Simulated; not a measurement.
**C2H7OY: single points with varied inputs**

How do the results and run time of C2H7OY respond when the settings are drawn wide?

Computed with an electronic-structure code, Gaussian basis. Level: the settings change from run to run.

1 further run of the same task is left out (for a known fault of the program).

**1. The molecule**

An earlier PBE0-D4 in a triple-zeta def2 set relaxation fixed the geometry. Y takes a core potential in def2 sets; no spin-orbit term is included.

SMILES `[CH3][Y]([CH3])[OH]`, 11 atoms, charge 0, spin multiplicity 1.

Atoms are counted from 1 here; the program's logs count them from 0.

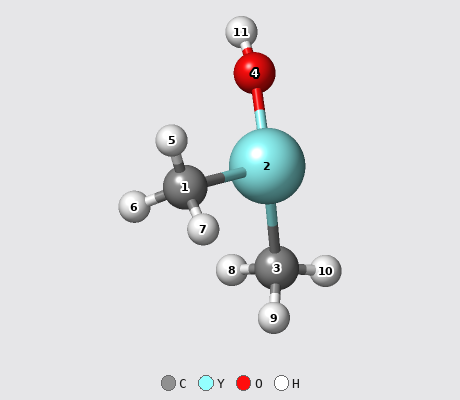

The geometry (carbon grey, yttrium teal, oxygen red, hydrogen white); atoms are numbered from 1 in the order of the file.

**2. B2GP-PLYP/def2-mTZVPP**

This run has charge +1, multiplicity 2, coordinates scaled by 0.96, the search for lower states set to light.

The input, in.yaml:

```yaml
crystal:
  periodic: [false, false, false]
  atoms:
    - {symbol: C, position_ang: [-0.649318, 1.660605, -0.817576]}
    - {symbol: Y, position_ang: [0.123232, -0.462852, -0.666370]}
    - {symbol: C, position_ang: [1.330130, -0.732359, 1.231075]}
    - {symbol: O, position_ang: [-1.176434, -1.839015, -1.007667]}
    - {symbol: H, position_ang: [-1.332135, 1.843587, -1.598099]}
    - {symbol: H, position_ang: [-1.150803, 1.913399, 0.076611]}
    - {symbol: H, position_ang: [0.125743, 2.370799, -0.917311]}
    - {symbol: H, position_ang: [0.692269, -0.885176, 2.057383]}
    - {symbol: H, position_ang: [1.901125, 0.125507, 1.458866]}
    - {symbol: H, position_ang: [1.996463, -1.549622, 1.229907]}
    - {symbol: H, position_ang: [-1.860273, -2.444873, -1.046829]}
basis:
  gaussian: {orbitals: def2-mTZVPP}
total_charge: 1
magnetization: {spin_polarized: true, initial_magnetization: 1}
hamiltonian: {xc: {name: B2GP-PLYP}}
scf: {lower_state_search: light}
output: {forces: true}
```

Launch:

```console
$ dft run in.yaml --threads 4 --pin off --events-out ev --progress --plain --max-ram 10444MiB
```

The program printed:

```text
Functional definition: B2GP-PLYP
  name "B2GP-PLYP"
  cite "Karton, Tarnopolsky, Lamère, Schatz & Martin, J. Phys. Chem. A 112, 12868 (2008) doi:10.1021/jp801805p"
  cite "Becke, Phys. Rev. A 38, 3098 (1988) doi:10.1103/PhysRevA.38.3098"
  cite "Lee, Yang & Parr, Phys. Rev. B 37, 785 (1988) doi:10.1103/PhysRevB.37.785"
  parameter a = 0.65
  parameter c = 0.36
  exchange = (1 - a)*b88_x + a*exact_x
  correlation = (1 - c)*lyp_c + c*(mp2_os + mp2_ss)
1301 factors; integrals over basis functions are off by at most 1.3e-3 eV
mean field evaluation 1: about -5241.5023 eV, gradient 6.2e1 eV
mean field evaluation 2: about -5241.5052 eV, gradient 6.2e1 eV
mean field evaluation 4: about -5254.8434 eV, gradient 1.4e1 eV
mean field evaluation 8: about -5255.6076 eV, gradient 5.1e-1 eV
mean field evaluation 16: about -5255.6118 eV, gradient 1.4e-2 eV
mean field evaluation 32: about -5255.4521 eV, gradient 4.9e0 eV
mean field -5255.65575099 eV, -193.1417864374 hartree, gradient 3.7e-6 eV, S^2 0.759810; 3 other end points of the search recorded, 0 dependent functions left out
3 core orbitals not correlated: weight in the atoms' cores, before any rotation towards them, 1.000 or more for the frozen orbitals, at most 0.000 for the correlated occupied ones
reference -5255.65588841 eV, -193.1417914877 hartree; 16, 15 occupied and 111, 112 virtual orbitals, 1301 factors
second order -22.43368963 eV of doubles, -0.00000000 eV of singles
the calculation of the forces begins
Total energy: -5263.73201668 eV, -193.4385837272 hartree
Atom 0 at    -0.649318     1.660605    -0.817576 Å, force    -1.089038     2.582593    -0.520889 eV/Å
Atom 1 at     0.123232    -0.462852    -0.666370 Å, force     0.925937    -0.539518    -0.501296 eV/Å
Atom 2 at     1.330130    -0.732359     1.231075 Å, force     0.555233    -0.579400     0.717176 eV/Å
Atom 3 at    -1.176434    -1.839015    -1.007667 Å, force     1.300798     1.115506     0.020039 eV/Å
Atom 4 at    -1.332135     1.843587    -1.598099 Å, force    -0.848365    -0.425292    -1.278239 eV/Å
Atom 5 at    -1.150803     1.913399     0.076611 Å, force    -0.581951    -0.516528     1.537014 eV/Å
Atom 6 at     0.125743     2.370799    -0.917311 Å, force     1.605012     0.308291    -0.227328 eV/Å
Atom 7 at     0.692269    -0.885176     2.057383 Å, force    -1.236923    -0.249400     0.857113 eV/Å
Atom 8 at     1.901125     0.125507     1.458866 Å, force     0.662462     1.372571    -0.160630 eV/Å
Atom 9 at     1.996463    -1.549622     1.229907 Å, force     0.792061    -1.135267    -0.300914 eV/Å
Atom 10 at    -1.860273    -2.444873    -1.046829 Å, force    -2.085227    -1.933555    -0.142046 eV/Å
Dipole moment:     0.201528     0.428766    -0.307188 e Å
```

Run time: 16 s. Hardware: 4 threads of Arm Neoverse V1, shared host; peak memory 0.85 GiB.

Largest force 2.851 eV/Å, ⟨S²⟩ 0.760.

**3. B2GP-PLYP/cc-pVTZ-DK**

Options: atoms shaken by 0.08 Å.

The input, in.yaml:

```yaml
crystal:
  periodic: [false, false, false]
  atoms:
    - {symbol: C, position_ang: [-0.783310, 1.758958, -0.827296]}
    - {symbol: Y, position_ang: [0.062426, -0.570750, -0.596861]}
    - {symbol: C, position_ang: [1.409111, -0.699797, 1.203202]}
    - {symbol: O, position_ang: [-1.178890, -1.927240, -1.143076]}
    - {symbol: H, position_ang: [-1.414747, 1.871194, -1.717331]}
    - {symbol: H, position_ang: [-1.017505, 1.995670, 0.164265]}
    - {symbol: H, position_ang: [-0.009981, 2.427541, -0.985583]}
    - {symbol: H, position_ang: [0.788866, -0.847694, 2.256471]}
    - {symbol: H, position_ang: [1.889233, 0.039604, 1.617423]}
    - {symbol: H, position_ang: [2.074705, -1.665128, 1.177464]}
    - {symbol: H, position_ang: [-1.893059, -2.417754, -1.033172]}
basis:
  gaussian: {orbitals: cc-pVTZ-DK}
hamiltonian: {xc: {name: B2GP-PLYP}}
```

Launched as before.

The program printed:

```text
Functional definition: B2GP-PLYP
  name "B2GP-PLYP"
  cite "Karton, Tarnopolsky, Lamère, Schatz & Martin, J. Phys. Chem. A 112, 12868 (2008) doi:10.1021/jp801805p"
  cite "Becke, Phys. Rev. A 38, 3098 (1988) doi:10.1103/PhysRevA.38.3098"
  cite "Lee, Yang & Parr, Phys. Rev. B 37, 785 (1988) doi:10.1103/PhysRevB.37.785"
  parameter a = 0.65
  parameter c = 0.36
  exchange = (1 - a)*b88_x + a*exact_x
  correlation = (1 - c)*lyp_c + c*(mp2_os + mp2_ss)
1555 factors; integrals over basis functions are off by at most 1.0e-3 eV
mean field evaluation 1: about -96305.6060 eV, gradient 7.8e1 eV
mean field evaluation 2: about -96305.6457 eV, gradient 7.8e1 eV
mean field evaluation 4: about -96317.6621 eV, gradient 9.1e0 eV
mean field evaluation 8: about -96317.8262 eV, gradient 5.2e-1 eV
mean field evaluation 16: about -96317.8277 eV, gradient 4.2e-4 eV
mean field -96317.82772140 eV, -3539.6148821930 hartree, gradient 3.0e-6 eV, S^2 0.000000; 0 other end points of the search recorded, 0 dependent functions left out
17 core orbitals not correlated: weight in the atoms' cores, before any rotation towards them, 1.000 or more for the frozen orbitals, at most 0.000 for the correlated occupied ones
reference -96317.82789467 eV, -3539.6148885605 hartree; 16, 16 occupied and 232, 232 virtual orbitals, 1555 factors
second order -27.64493644 eV of doubles, -0.00000000 eV of singles
Total energy: -96327.78007179 eV, -3539.9806243238 hartree
Relativity: scalar
```

Wall time 9.5 s (4 threads of Arm Neoverse V1, shared host); peak memory 0.78 GiB.

**4. RPBE/def2-TZVP**

This run has finite nuclei, D4 dispersion.

The input, in.yaml:

```yaml
crystal:
  periodic: [false, false, false]
  atoms:
    - {symbol: C, position_ang: [-0.676373, 1.729796, -0.851642]}
    - {symbol: Y, position_ang: [0.128367, -0.482138, -0.694135]}
    - {symbol: C, position_ang: [1.385552, -0.762874, 1.282370]}
    - {symbol: O, position_ang: [-1.225452, -1.915641, -1.049653]}
    - {symbol: H, position_ang: [-1.387641, 1.920403, -1.664686]}
    - {symbol: H, position_ang: [-1.198754, 1.993124, 0.079803]}
    - {symbol: H, position_ang: [0.130982, 2.469583, -0.955533]}
    - {symbol: H, position_ang: [0.721114, -0.922058, 2.143107]}
    - {symbol: H, position_ang: [1.980339, 0.130737, 1.519653]}
    - {symbol: H, position_ang: [2.079649, -1.614190, 1.281153]}
    - {symbol: H, position_ang: [-1.937784, -2.546742, -1.090447]}
basis:
  gaussian: {orbitals: def2-TZVP, nuclear_model: gaussian}
hamiltonian: {xc: {name: RPBE}, dispersion: d4}
output: {forces: true}
```

Launched as before.

The program printed:

```text
Functional definition: RPBE
  name "RPBE"
  cite "Hammer, Hansen & Nørskov, Phys. Rev. B 59, 7413 (1999) doi:10.1103/PhysRevB.59.7413"
  cite "Perdew, Burke & Ernzerhof, Phys. Rev. Lett. 77, 3865 (1996) doi:10.1103/PhysRevLett.77.3865"
  parameter kappa = 0.804
  parameter beta = 0.06672455060314922
  exchange = rpbe_x(kappa = kappa, mu = beta*pi^2/3)
  correlation = pbe_c(beta = beta)
1155 factors; their error is unknown
mean field evaluation 1: about -5253.8920 eV, gradient 1.2e2 eV
mean field evaluation 2: about -5066.5532 eV, gradient 2.5e2 eV
mean field evaluation 4: about -5279.3430 eV, gradient 3.8e1 eV
mean field evaluation 8: about -5282.2853 eV, gradient 2.0e-1 eV
mean field evaluation 16: about -5282.2634 eV, gradient 4.4e-3 eV
mean field -5282.26337817 eV, -194.1195987010 hartree, gradient 2.2e-5 eV, S^2 0.000000; 0 other end points of the search recorded, 0 dependent functions left out
the calculation of the forces begins
reference -5282.26345073 eV, -194.1196013674 hartree; 19, 19 occupied and 156, 156 virtual orbitals, 1155 factors
Total energy: -5282.79476078 eV, -194.1391266516 hartree
Atom 0 at    -0.676373     1.729796    -0.851642 Å, force     0.008809    -0.128412     0.008856 eV/Å
Atom 1 at     0.128367    -0.482138    -0.694135 Å, force     0.311432     0.122949    -0.154474 eV/Å
Atom 2 at     1.385552    -0.762874     1.282370 Å, force    -0.084049     0.009698    -0.092359 eV/Å
Atom 3 at    -1.225452    -1.915641    -1.049653 Å, force     0.165177     0.123818    -0.019013 eV/Å
Atom 4 at    -1.387641     1.920403    -1.664686 Å, force    -0.175382     0.042376    -0.199542 eV/Å
Atom 5 at    -1.198754     1.993124     0.079803 Å, force    -0.133321     0.075852     0.233636 eV/Å
Atom 6 at     0.130982     2.469583    -0.955533 Å, force     0.210636     0.172887    -0.022724 eV/Å
Atom 7 at     0.721114    -0.922058     2.143107 Å, force    -0.159437    -0.041675     0.223670 eV/Å
Atom 8 at     1.980339     0.130737     1.519653 Å, force     0.141595     0.229047     0.050636 eV/Å
Atom 9 at     2.079649    -1.614190     1.281153 Å, force     0.163139    -0.214329    -0.008373 eV/Å
Atom 10 at    -1.937784    -2.546742    -1.090447 Å, force    -0.448600    -0.392213    -0.020313 eV/Å
Dipole moment:     0.215482    -0.295666    -0.549737 e Å
```

Wall time 1.8 s (4 threads of Arm Neoverse V1, shared host).

Largest force 0.596 eV/Å, dipole 3.17 D.

**5. wB97X-V/def2-TZVPP**

in.yaml, as its differences from that of step 4:

```diff
@@ -15,4 +15,4 @@
 basis:
-  gaussian: {orbitals: def2-TZVP, nuclear_model: gaussian}
-hamiltonian: {xc: {name: RPBE}, dispersion: d4}
+  gaussian: {orbitals: def2-TZVPP}
+hamiltonian: {xc: {name: wB97X-V}}
 output: {forces: true}
```

The command is unchanged.

The program printed:

```text
Functional definition: wB97X-V
  name "wB97X-V"
  cite "Mardirossian & Head-Gordon, Phys. Chem. Chem. Phys. 16, 9904 (2014) doi:10.1039/C3CP54374A"
  cite "Becke, J. Chem. Phys. 107, 8554 (1997) doi:10.1063/1.475007"
  cite "Vydrov & Van Voorhis, J. Chem. Phys. 133, 244103 (2010) doi:10.1063/1.3521275"
  parameter omega = 0.3/bohr
  parameter cx = 0.167
  parameter cx1 = 0.603
  parameter cx2 = 1.194
  parameter css0 = 0.556
  parameter css1 = -0.257
  parameter cos0 = 1.219
  parameter cos1 = -1.850
  parameter b = 6.0
  parameter c = 0.01
  exchange = spin_sum(e_x_unif_sr(omega)*poly(b97_u_x, 1 - cx, cx1, cx2)) + cx*exact_x_sr(omega) + exact_x_lr(omega)
  correlation = spin_sum(e_c_pw_same_spin*poly(b97_u_same, css0, css1))
      + integral(e_c_pw_opposite_spin*poly(b97_u_opposite, cos0, cos1)) + vv10(b, c)
1291 factors; their error is unknown
376 factors; integrals over basis functions are off by at most 1.8e-5 eV
mean field evaluation 1: about -5266.8937 eV, gradient 7.9e1 eV
mean field evaluation 2: about -5264.7974 eV, gradient 8.9e1 eV
mean field evaluation 4: about -5279.2657 eV, gradient 3.0e0 eV
mean field evaluation 8: about -5279.3036 eV, gradient 8.8e-2 eV
mean field evaluation 16: about -5279.3094 eV, gradient 1.7e-4 eV
mean field -5279.30938944 eV, -194.0110416176 hartree, gradient 4.8e-5 eV, S^2 0.000000; 0 other end points of the search recorded, 0 dependent functions left out
the calculation of the forces begins
reference -5279.30938652 eV, -194.0110415103 hartree; 19, 19 occupied and 228, 228 virtual orbitals, 1291 factors
Total energy: -5279.30938652 eV, -194.0110415103 hartree
Atom 0 at    -0.676373     1.729796    -0.851642 Å, force     0.008883     0.047139    -0.037849 eV/Å
Atom 1 at     0.128367    -0.482138    -0.694135 Å, force    -0.014078     0.017314     0.038942 eV/Å
Atom 2 at     1.385552    -0.762874     1.282370 Å, force     0.057163    -0.016825     0.014346 eV/Å
Atom 3 at    -1.225452    -1.915641    -1.049653 Å, force    -0.076874    -0.101126    -0.044057 eV/Å
Atom 4 at    -1.387641     1.920403    -1.664686 Å, force    -0.011664     0.027930    -0.013357 eV/Å
Atom 5 at    -1.198754     1.993124     0.079803 Å, force    -0.006689    -0.000328     0.011679 eV/Å
Atom 6 at     0.130982     2.469583    -0.955533 Å, force    -0.003882     0.029937    -0.008087 eV/Å
Atom 7 at     0.721114    -0.922058     2.143107 Å, force    -0.011465    -0.000896     0.010215 eV/Å
Atom 8 at     1.980339     0.130737     1.519653 Å, force     0.021182     0.001693     0.015971 eV/Å
Atom 9 at     2.079649    -1.614190     1.281153 Å, force     0.027209    -0.006149     0.021613 eV/Å
Atom 10 at    -1.937784    -2.546742    -1.090447 Å, force     0.010216     0.001309    -0.009416 eV/Å
Dipole moment:     0.256224    -0.310058    -0.607390 e Å
```

Wall time 11 s (4 threads of Arm Neoverse V1, shared host); peak memory 0.82 GiB.

Largest force 0.134 eV/Å, dipole 3.50 D.

[end of part 1 of 2]
